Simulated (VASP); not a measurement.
# CeO₂: zone-centre modes as displacements

Cerianite (CeO₂), cubic, space group Fm3̄m (No. 225); a = 5.448 Å. The arrows show how the atoms move in two of the vibrations at the zone centre; half a period later all arrows turn round. Modes computed with PBEsol+U in VASP (8 × 8 × 8 k-points), at the computed lattice constants.

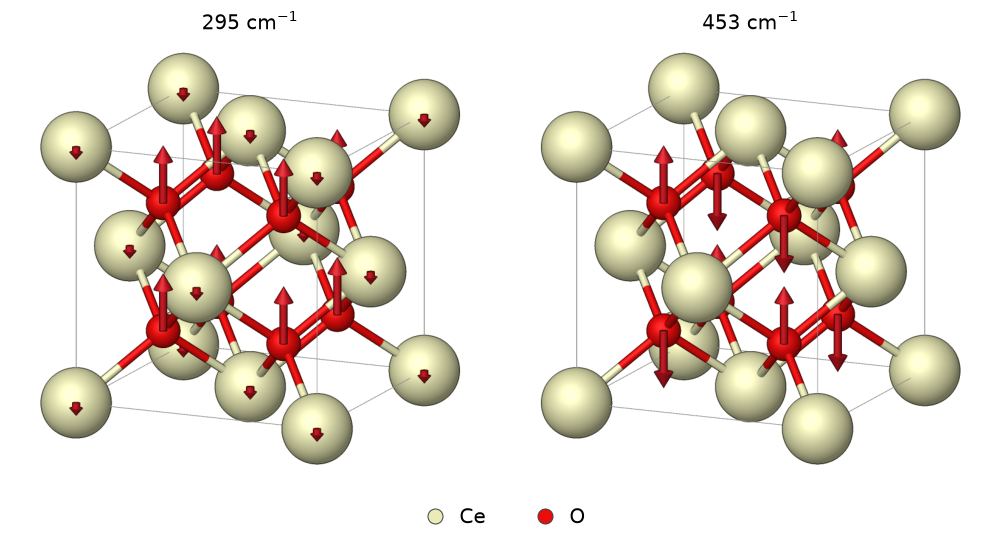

- The mode at 295 cm⁻¹ is threefold, so the motion can also point elsewhere; in it O has 81 % of the kinetic energy.
- The mode at 453 cm⁻¹ is threefold, so the motion can also point elsewhere; in it the Ce atom stays at rest and the O atoms move.

The run is spin-polarised.

Cost of the run (VASP, finite displacements, PBEsol+U, spin-polarised, CeO2, 3 atoms, k-mesh 8×8×8, cutoff 520 eV): 7.3 min of wall time on 2 MPI ranks of Intel Xeon Platinum 8488C (Sapphire Rapids), shared host.
